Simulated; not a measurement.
# Al₂O₃: Seebeck coefficient of holes by PBEsol and r²SCAN

Al₂O₃ in the trigonal space group R3m; a = 3.016 Å and c = 17.320 Å. The same cell, computed in the unnamed code with PBEsol and r²SCAN; rigid bands, constant relaxation time.

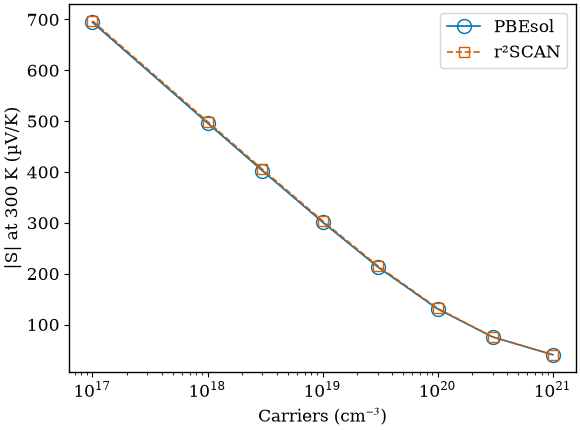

| functional | gap (eV) | |S| at 10²⁰ cm⁻³ (µV/K) |
| --- | --- | --- |
| PBEsol | 4.07 | 130 |
| r²SCAN | 4.97 | 132 |

The gap ranges from 4.07 to 4.97 eV, but |S| of holes at 10²⁰ cm⁻³ differs by only 1 µV/K: with one kind of carrier S depends on the shape of its own band edge, not on the gap. A crystal with so wide a gap can hardly be doped like this; the curves show what its bands alone would give. This is not the usual form of Al₂O₃, which has the space group R3̄c.

Wall times in the study that this comes from, which may hold more runs than are used here (unnamed code, Al2O3, 5 atoms, k-mesh 9×9×9, cutoff 600 eV), all on 4 threads of Arm Neoverse V2, shared host:

| run | level | dense mesh | runs | wall time |
| --- | --- | --- | --- | --- |
| SCF | PBEsol | – | 1 | 2.2 s |
| cell relaxation | PBEsol | – | 2 | 10 to 12 s each |
| SCF, dense-mesh levels and bands, from a saved state | PBEsol | 12×12×12 | 1 | 7.6 s |
| SCF and states at listed k-points, from a saved state | PBEsol | – | 3 | 3.2 to 6.4 s each |
| SCF | r2SCAN | – | 1 | 6.1 s |
| SCF, dense-mesh levels and bands, from a saved state | r2SCAN | 12×12×12 | 1 | 11 s |
| SCF and states at listed k-points, from a saved state | r2SCAN | – | 3 | 4.5 to 9.2 s each |

Each time is that of one step. Some steps read the files of earlier runs, which need not all be listed here.
